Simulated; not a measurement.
# Relaxation around Al on the B site in BP

Al on the B site in BP, a crystal with space group F4̄3m: charge state +1, in a supercell of 54 atoms whose total spin moment was set to 1 μB. The atoms were relaxed with r²SCAN.

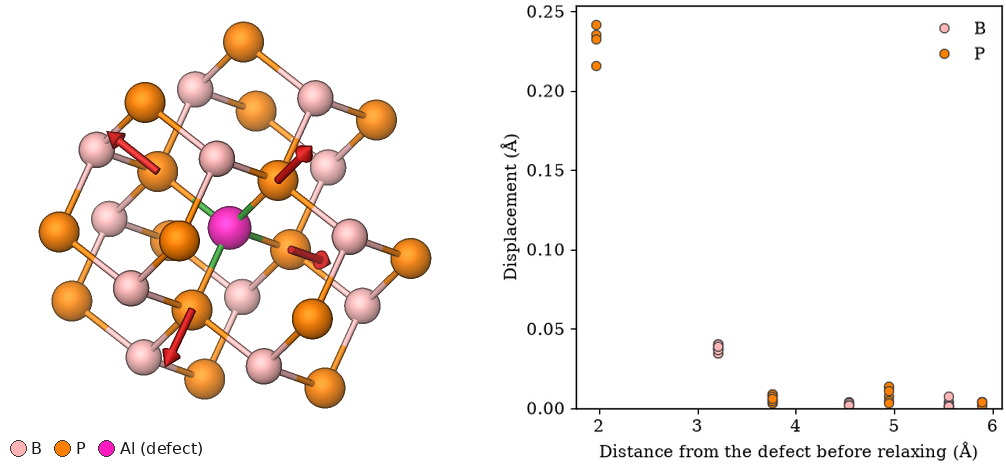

Left: the surroundings of the defect before relaxing, with arrows 6 times as long as the displacements. Right: how far each other atom moves.

The nearest neighbours of the Al atom are four P. Their distance from it grows from 1.96 to 2.20 Å on average. The largest displacement of another atom is 0.24 Å; beyond 4.8 Å, half the shortest distance between a defect and its periodic image, no atom moves by more than 0.02 Å.

Measured cost: 8.2 min on 4 threads of Arm Neoverse V2, shared host (relaxation of atoms, r2SCAN, spin-polarised, AlB26P27, 54 atoms, charge +1, k-mesh 2×2×2, cutoff 500 eV).
